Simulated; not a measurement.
# H3C2 (C2/m): how ε∞ follows the gap

The empty bands of H3C2 (C2/m) are shifted up rigidly by Δ, and ε∞ along x is computed for each shift. x, y and z are the Cartesian axes of the input cell.

Symmetry: C2/m, No. 12, monoclinic system. The conventional cell has a = 7.159 Å, b = 6.455 Å, c = 4.078 Å, α = 90.00°, β = 101.05°, γ = 90.00°. Around C on site i lie 3 H at 1.07 to 1.09 Å. C on site i is surrounded by 1 C at 1.20 Å. H on site j is surrounded by 1 C at 1.07 Å. Around H on site i lie 1 C at 1.09 Å.

Method: PBE, independent particles, k-mesh 6×6×6 with interpolation inside its cells, Gaussian parameter 0.1 eV.

Launch of the response step: `dft run input.yaml --threads 4 --pin off --max-ram 8192MiB --backend cpu --events-out ev --progress --plain --runs-dir out`. The series took 4.2 min in all, on 4 threads of AMD EPYC (Zen 3), with other jobs on the host.

```
Δ (eV)  ε∞ along x
  0.00       3.277
  0.40       3.173
  0.80           ?
  1.20       2.995
  1.60       2.916
  2.00       2.845
```

With one effective transition at E₀ and fixed dipole strength, ε∞ − 1 = A/(E₀ + Δ), so 1/(ε∞ − 1) is linear in Δ.

Working, on the rows shown:

| x = Δ (eV) | y = 1/(ε∞ − 1) |
| --- | --- |
| 0 | 0.439174 |
| 0.4 | 0.460193 |
| 1.2 | 0.501253 |
| 1.6 | 0.521921 |
| 2 | 0.542005 |

Means: x̄ = 1.04, ȳ = 0.49291. Σ(x − x̄)(y − ȳ) = 0.1415, Σ(x − x̄)² = 2.752. Slope = 0.1415 / 2.752 = 0.05143; intercept = ȳ − slope · x̄ = 0.43942. Turned back into ε∞ along x, the line misses the rows shown by at most 0.0013.

Predict the last column of the withheld row from the fit.

At x = 0.8 the line gives y = 0.48057, that is 3.081. The run gave 3.079, so the interpolation is off by 0.0019, 0.4 % of the range in the table.

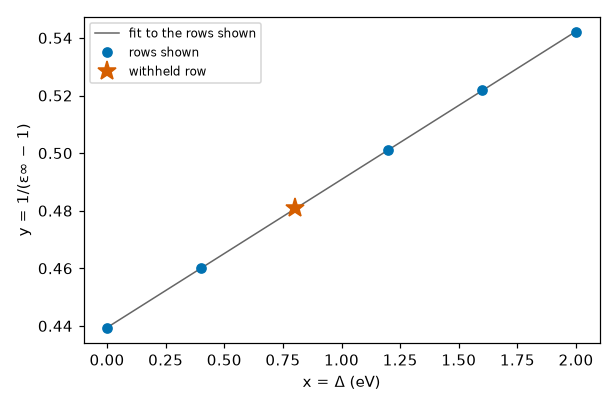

Refitted with all rows, the slope is 0.0514 and the intercept 0.43953. These give E₀ = intercept/slope = 8.6 eV, far above the least direct gap of 5.28 eV: most of the screening comes from transitions well over the edge. Over the first step ε∞ falls by 8 % per eV. The cell comes from an older database entry, whose edges can be off by a per cent or so. Excitons are left out and so are local fields; PBE gaps are as a rule too small.

[Logs are printed without paths, hosts, clocks, repeated set-up lines and the standing remarks that a program may print on its own settings, such as how far it seeks lower states.]
